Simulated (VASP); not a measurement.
# Electron bands of AgCl

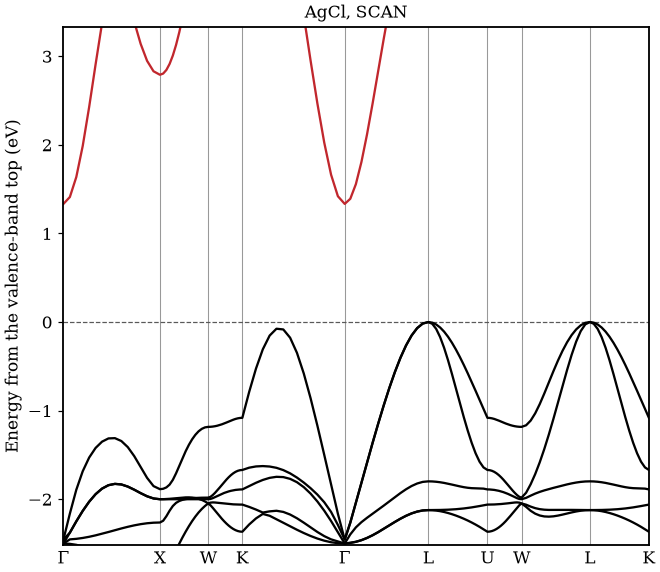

Chlorargyrite (AgCl), cubic, space group Fm3̄m (No. 225), with a = 5.516 Å. The plot shows bands calculated in VASP with the SCAN functional (7 × 7 × 7 k-points). Zero is the top of the valence band.

On the lines shown, the highest filled state is at L, the lowest empty one at Γ. The gap between them is 1.33 eV and indirect; the smallest vertical gap is 3.50 eV, between Γ and K (about 13 % of the way from Γ). The run leaves out spin–orbit coupling, which splits some of these bands by up to a few tenths of an eV.

| point | highest filled (eV) | lowest empty (eV) | difference (eV) |
| --- | --- | --- | --- |
| Γ | −2.46 | 1.33 | 3.79 |
| X | −1.89 | 2.79 | 4.68 |
| W | −1.18 | 4.65 | 5.83 |
| K | −1.08 | 4.05 | 5.13 |
| L | 0.00 | 4.62 | 4.62 |
| U | −1.08 | 4.05 | 5.13 |

Some of these levels lie outside the frame of the plot.

The run (VASP, SCF and bands, SCAN, AgCl, 2 atoms, k-mesh 7×7×7, cutoff 400 eV) took 67 s on 2 MPI ranks of Intel Xeon 6975P-C (Granite Rapids), shared host.
